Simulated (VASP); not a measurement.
# Cd2Ni: a set of VASP runs, part 5 of 5

Aim: see what Cd2Ni gives as the level of theory, the job and the settings change. The cell is invented: other elements were put on sites of a known structure type. It may not be a known or stable phase. Left out of this account: 1 further run (relaxation: it ended without a result to show).

VASP 6.6.1, plane waves and PAW; the level of theory is named at each step.

Still holding for the runs below: The k-mesh is coarse for a metal.

So far, pressure (GPa): step 2 (rough relaxation of the start cell, PBE) 0.148; step 3 (second relaxation, PBE) -0.149; step 4 (reference run, PBE) -0.387; step 5 (total energy, forces and stress (LDA + U + SOC, through ASE)) -10.5; step 6 (electric field gradients (optPBE-vdW)) 0.636.

### Step 8. Relaxing cell and atoms (BLYP, through ASE), changed input

This step: BLYP, spin-polarised from a ferromagnetic start (one magnetic atom a cell); plane waves and PAW (Cd, Ni); invented cell (VASP 6.6.1).

Properties are meant for the cell that this level of theory prefers, so cell and atoms are relaxed first (ISIF = 3) until forces and stress are small; EDIFFG sets the threshold. BLYP comes from molecular chemistry and underbinds dense solids. Some settings are moved from the usual, to see what they do.

Contents of run.py:

```python
import numpy as np
from ase.calculators.vasp import Vasp
from ase.io import read

atoms = read('Cd2Ni.cif')

calc = Vasp(
    xc='blyp',
    pp='PBE',
    prec='Accurate',
    encut=400,
    ediff=1e-06,
    nelm=100,
    ismear=0,
    sigma=0.1,
    lreal=False,
    algo='Normal',
    nbands=24,
    ispin=2,
    lmaxmix=4,
    lorbit=11,
    lwave=False,
    lcharg=False,
    ibrion=1,
    nsw=60,
    isif=3,
    ediffg=-0.01,
    potim=0.2,
    pp_version='64',
    setups={'Cd': '', 'Ni': ''},
    kpts=(6, 6, 8),
    gamma=False,
    txt='vasp.out',
    magmom=[0.0, 0.0, 1.0],
)
atoms.calc = calc

print("energy (eV):", round(atoms.get_potential_energy(), 6))
print("Fermi level (eV):", round(calc.get_fermi_level(), 4))
print("forces (eV/A):")
print(np.round(atoms.get_forces(), 4))
print("stress (GPa, Voigt, tension positive):", np.round(atoms.get_stress() * 160.21766, 3))
print("magnetic moment (muB):", round(atoms.get_magnetic_moment(), 3))
print("cell (A, degrees):", np.round(atoms.cell.cellpar(), 4))
print("volume (A^3):", round(atoms.get_volume(), 4))
print("positions:")
print(np.round(atoms.get_scaled_positions(), 5))
```

Contents of Cd2Ni.cif:

```cif
data_Cd2Ni
_cell_length_a 4.64801226
_cell_length_b 4.64801227
_cell_length_c 2.84694301
_cell_angle_alpha 90.00000000
_cell_angle_beta 90.00000000
_cell_angle_gamma 120.00000003
_space_group_name_H-M_alt 'P1'
_space_group_name_Hall 'P 1'
_space_group_IT_number 1
loop_
_space_group_symop_operation_xyz
'x,y,z'
loop_
_atom_site_label
_atom_site_type_symbol
_atom_site_symmetry_multiplicity
_atom_site_Wyckoff_symbol
_atom_site_fract_x
_atom_site_fract_y
_atom_site_fract_z
_atom_site_occupancy
Cd1 Cd 1 a 0.3333333300 0.6666666700 0.5000000000 1
Cd2 Cd 1 a 0.6666666700 0.3333333300 0.5000000000 1
Ni1 Ni 1 a 0.0000000000 0.0000000000 0.0000000000 1
```

The projector-augmented-wave data sets are Cd and Ni (PBE family, release 64).

The run is started by

```bash
$ export ASE_VASP_COMMAND="mpirun -np 1 vasp_std"
$ python run.py
```

Log:

```text
energy (eV): -4.0926
Fermi level (eV): 4.0141
forces (eV/A):
[[-0.  0.  0.]
 [ 0. -0. -0.]
 [ 0. -0.  0.]]
stress (GPa, Voigt, tension positive): [ 0.015  0.015 -0.066  0.     0.    -0.   ]
magnetic moment (muB): -0.0
cell (A, degrees): [  4.758    4.758    2.9077  90.      90.     120.    ]
volume (A^3): 57.0061
positions:
[[0.33333 0.66667 0.5    ]
 [0.66667 0.33333 0.5    ]
 [0.      0.      0.     ]]
```

Run time: 5.9 min. Hardware: 1 MPI rank of AMD EPYC 7R43, shared host; peak memory 0.16 GiB.

The INCAR that ASE wrote:

```
AGGAC = 1.000000
AGGAX = 1.000000
ALDAC = 0.000000
ENCUT = 400.000000
POTIM = 0.200000
SIGMA = 0.100000
ALDAX = 1.000000
EDIFF = 1.00e-06
EDIFFG = -1.00e-02
ALGO = Normal
GGA = B5
PREC = Accurate
IBRION = 1
ISIF = 3
ISMEAR = 0
ISPIN = 2
LMAXMIX = 4
LORBIT = 11
NBANDS = 24
NELM = 100
NSW = 60
MAGMOM = 2*0.0000 1*1.0000
LCHARG = .FALSE.
LWAVE = .FALSE.
LREAL = .FALSE.
```

ASE turned this into the KPOINTS:

```
KPOINTS created by Atomic Simulation Environment
0
Monkhorst-Pack
6 6 8
0 0 0
```

VASP's own log, vasp.out:

```text
[banner, memory and clock lines left out]
running    1 mpi-ranks, on    1 nodes
 distrk:  each k-point on    1 cores,    1 groups
 distr:  one band on    1 cores,    1 groups

 POSCAR found type information on POSCAR CdNi
 POSCAR found :  2 types and       3 ions
 [... a notice as in an earlier step ...]

 LDA part: xc-table for (Slater(with rela. corr.)+VWN5), standard interpolation
 POSCAR, INCAR and KPOINTS ok, starting setup
 FFT: planning ... GRIDC
 FFT: planning ... GRID_SOFT
 FFT: planning ... GRID
 WAVECAR not read
 entering main loop
       N       E                     dE             d eps       ncg     rms          rms(c)
DAV:   1     0.230948712771E+03    0.23095E+03   -0.14246E+04  4664   0.129E+03
DAV:   2     0.292452089727E+01   -0.22802E+03   -0.21622E+03  4744   0.342E+02
DAV:   3    -0.446073698026E+01   -0.73853E+01   -0.73096E+01  5544   0.779E+01
DAV:   4    -0.451217425121E+01   -0.51437E-01   -0.51429E-01  5400   0.582E+00
DAV:   5    -0.451325523708E+01   -0.10810E-02   -0.10810E-02  5848   0.801E-01    0.817E+00
DAV:   6    -0.447481404565E+01    0.38441E-01   -0.26940E+00  4800   0.221E+01    0.686E+00
DAV:   7    -0.413606412172E+01    0.33875E+00   -0.14090E+00  6184   0.174E+01    0.600E+00
DAV:   8    -0.403681544931E+01    0.99249E-01   -0.22487E-01  5056   0.561E+00    0.196E+00
DAV:   9    -0.403317749483E+01    0.36380E-02   -0.13622E-02  5576   0.113E+00    0.557E-01
DAV:  10    -0.403299571088E+01    0.18178E-03   -0.50762E-04  5552   0.314E-01    0.156E-01
DAV:  11    -0.403300849963E+01   -0.12789E-04   -0.12440E-04  6272   0.117E-01    0.514E-02
DAV:  12    -0.403301939248E+01   -0.10893E-04   -0.35001E-05  5544   0.568E-02    0.265E-02
DAV:  13    -0.403302047419E+01   -0.10817E-05   -0.25016E-06  4408   0.177E-02    0.715E-03
DAV:  14    -0.403302214435E+01   -0.16702E-05   -0.82183E-07  3576   0.949E-03    0.546E-03
DAV:  15    -0.403302222092E+01   -0.76567E-07   -0.31241E-07  2576   0.668E-03
   1 F= -.40330222E+01 E0= -.40308786E+01  d E =-.403302E+01  mag=    -0.0000
 BRION: g(F)=  0.226E-43 g(S)=  0.700E-01
 bond charge predicted
       N       E                     dE             d eps       ncg     rms          rms(c)
DAV:   1    -0.488992083749E+01   -0.85690E+00   -0.10510E+01  4688   0.408E+01    0.792E+00
DAV:   2    -0.678551428929E+01   -0.18956E+01   -0.11163E+01  5152   0.409E+01    0.173E+01
DAV:   3    -0.413280947726E+01    0.26527E+01   -0.47558E+00  5672   0.278E+01    0.311E+00
DAV:   4    -0.409812830216E+01    0.34681E-01   -0.17586E-01  5160   0.405E+00    0.185E+00
DAV:   5    -0.408267156910E+01    0.15457E-01   -0.10174E-02  6240   0.114E+00    0.333E-01
DAV:   6    -0.408243299717E+01    0.23857E-03   -0.70856E-04  6352   0.191E-01    0.535E-02
DAV:   7    -0.408243160281E+01    0.13944E-05   -0.26875E-05  6200   0.562E-02    0.122E-02
DAV:   8    -0.408243384300E+01   -0.22402E-05   -0.24440E-06  4776   0.137E-02    0.366E-03
DAV:   9    -0.408243411006E+01   -0.26706E-06   -0.18953E-07  2888   0.400E-03
   2 F= -.40824341E+01 E0= -.40800752E+01  d E =-.494119E-01  mag=    -0.0000
[...]
3 F= -.40949910E+01 E0= -.40924222E+01  d E =-.125569E-01  mag=    -0.0000
[...]
4 F= -.40951783E+01 E0= -.40925884E+01  d E =-.187248E-03  mag=    -0.0000
 BRION: g(F)=  0.757E-45 g(S)=  0.102E-04 retain N=  1 mean eig= 2.06
 eig:   2.058
 bond charge predicted
       N       E                     dE             d eps       ncg     rms          rms(c)
DAV:   1    -0.409527538389E+01   -0.97366E-04   -0.15071E-03  5232   0.409E-01    0.801E-02
DAV:   2    -0.409549410492E+01   -0.21872E-03   -0.10589E-03  5024   0.422E-01    0.176E-01
DAV:   3    -0.409519563050E+01    0.29847E-03   -0.58297E-04  5376   0.317E-01    0.257E-02
DAV:   4    -0.409518998186E+01    0.56486E-05   -0.14531E-05  5216   0.357E-02    0.138E-02
DAV:   5    -0.409518760332E+01    0.23785E-05   -0.16052E-06  3624   0.156E-02    0.200E-03
DAV:   6    -0.409518751258E+01    0.90731E-07   -0.42403E-07  2424   0.765E-03
   5 F= -.40951875E+01 E0= -.40925999E+01  d E =-.921666E-05  mag=     0.0000
 BRION: g(F)=  0.473E-43 g(S)=  0.389E-05 retain N=  2 mean eig= 3.87
 eig:   2.156  5.584
 reached required accuracy - stopping structural energy minimisation
```

OUTCAR, selected parts (step 8):

```text
   k-points           NKPTS =     48   k-points in BZ     NKDIM =     48   number of bands    NBANDS=     24

   NELECT =      34.0000    total number of electrons

 E-fermi :   4.0141

 spin component 1
 k-point     1 :       0.0833    0.0833    0.0625
  band No.  band energies     occupation
    ...
     12       2.1089      1.00000
     13       2.3834      1.00000
     14       2.5023      1.00000
     15       3.3911      1.00000
     16       3.4021      1.00000
     17       4.5953      0.00000
     18       4.7149      0.00000
     19       6.6285      0.00000
     20       7.0149      0.00000
     21       8.9939      0.00000
    ...

 k-point     2 :       0.2500    0.0833    0.0625
  band No.  band energies     occupation
    ...
     14       2.6006      1.00000
     15       3.2030      1.00000
     16       3.3670      1.00000
     17       3.4484      1.00000
     18       3.8170      0.99734
     19       6.1236      0.00000
     20       8.9928      0.00000
     21      11.3251      0.00000
     22      12.6313      0.00000
     23      13.8988      0.00000
    ...

  Total       -0.0053515     -0.0053515      0.0233902      0.0000000      0.0000000     -0.0000000
  in kB       -0.1504059     -0.1504059      0.6573919      0.0000000      0.0000000     -0.0000000
  external PRESSURE =       0.1188601 kB  Pullay stress =       0.0000000 kB

 POSITION                                       TOTAL-FORCE (eV/Angst)
 -----------------------------------------------------------------------------------
     -0.00000      2.74703      1.45383        -0.000000      0.000000      0.000000
      2.37899      1.37351      1.45383         0.000000     -0.000000     -0.000000
      0.00000      0.00000     -0.00000         0.000000     -0.000000      0.000000
 -----------------------------------------------------------------------------------
    total drift:                               -0.000000      0.000000      0.000000

  FREE ENERGIE OF THE ION-ELECTRON SYSTEM (eV)
  ---------------------------------------------------
  free  energy   TOTEN  =        -4.0951875126 eV

  energy  without entropy=       -4.0900123708  energy(sigma->0) =       -4.09259994

 magnetization (x)
# of ion       s       p       d       tot
------------------------------------------
    1       -0.000  -0.000  -0.000  -0.000
    2       -0.000  -0.000  -0.000  -0.000
    3        0.000   0.000   0.000   0.000
--------------------------------------------------
tot          0.000  -0.000   0.000   0.000

[... 5 parts as in an earlier step ...]

[... 13 further parts left out ...]
```

Relaxation path:

```csv
step,energy less that of the first step (eV),largest force (eV/Å),pressure (GPa),volume (Å³)
1,0.0000,0.0000,5.71,53.27
2,-0.0494,0.0000,2.38,55.24
3,-0.0620,0.0000,0.27,56.79
4,-0.0622,0.0000,0.03,56.99
5,-0.0622,0.0000,0.01,57.01
```

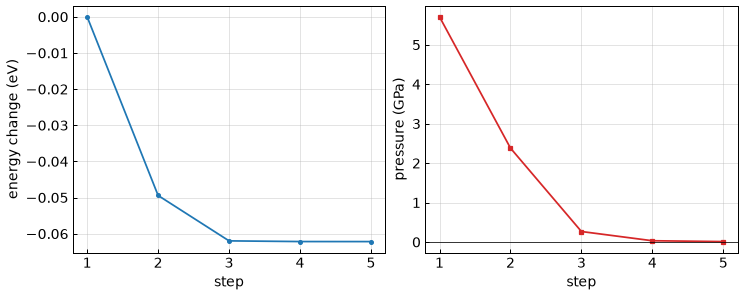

Energy and pressure along the relaxation.

```csv
"conventional cell, symmetrised",before,after,change
a (Å),4.648,4.758,+2.4 %
b (Å),4.648,4.758,+2.4 %
c (Å),2.847,2.908,+2.1 %
volume (Å³/atom),17.76,19.00,+7.0 %
```

Final coordinates:

```xyz
3
Lattice="4.7580 0.0000 0.0000 -2.3790 4.1205 0.0000 0.0000 0.0000 2.9077" Properties=species:S:1:pos:R:3 pbc="T T T"
Cd    0.0000    2.7470    1.4538
Cd    2.3790    1.3735    1.4538
Ni    0.0000    0.0000    0.0000
```

This step gave:

```yaml
irreducible_k_points: 48
free_energy_toten: -4.095 eV
energy_at_zero_smearing: -4.093 eV
fermi_energy: 4.014 eV
pressure: 0.01189 GPa
scf_cycles_over_all_ionic_steps: 46
```

It ends with forces that vanish by symmetry and a pressure of 0.01 GPa.

### Step 9. Outcome

| Item | Value |
| --- | --- |
| pressure (PBE, 6×6×8 mesh, ferromagnetic start) | -0.387 GPa |
| moment of the cell (PBE, 6×6×8 mesh, ferromagnetic start) | 0 μB |
| pressure (LDA + U + SOC, 5×5×6 mesh, ferromagnetic start) | -10.5 GPa (xx, yy, zz: -11.47, -11.47, -8.56) |
| largest field gradient Vzz (optPBE-vdW, 6×6×8 mesh, ferromagnetic start) | 46.61 V/Å² on Cd1 |
| volume after BFGS (PBEsol + D3, 6×6×8 mesh, ferromagnetic start) | 16.3 Å³/atom |

**Reading.** Total energies from different functionals or data sets have different zeros and can't be compared. Second relaxation: The cell shrank by 0.5 % in volume. Total energy, forces and stress (LDA + U + SOC, through ASE): Of the spin moment in the PAW sphere by atom, the largest in size is 0.0495 μB, on Ni3. Total energy, forces and stress (LDA + U + SOC, through ASE): Of the orbital moment by atom, the largest in size is 0.0149 μB, on Ni3. Total energy, forces and stress (LDA + U + SOC, through ASE): Of the on-site spin-orbit energy by atom, the largest in size is -0.0661 eV, on Cd1; means by element: Cd -0.0661, Ni -0.0218. Relaxing cell and atoms (BLYP, through ASE), changed input: The cell grew by 7.0 % in volume. The k-sampling is coarse for a metal, so the Fermi level, moments, pressures and the shape of the cell carry errors. Only the typed magnetic starts were tried, so the magnetic ground state may differ and with it the other results. In such a metal, moments, volume and the states at the Fermi level hinge on the chosen U. No search among competing phases was made. All values are for a static lattice at zero temperature.

[Lines on the potential files, build, host, timing and source positions are cut from VASP's logs without a mark.]

[Logs are printed without paths, hosts, clocks, repeated set-up lines and the standing remarks that a program may print on its own settings, such as how far it seeks lower states.]

[Hosts, paths, dates, database ids (printed as entryN), source tags and the programs' standing remarks are cut or masked in the printed files.]

[A measured line is paired with the nearest computed mode of its activity, which favours agreement.]

[In band tables of VASP the shares of atoms and orbitals are scaled to a sum of 1 inside the atoms' spheres.]
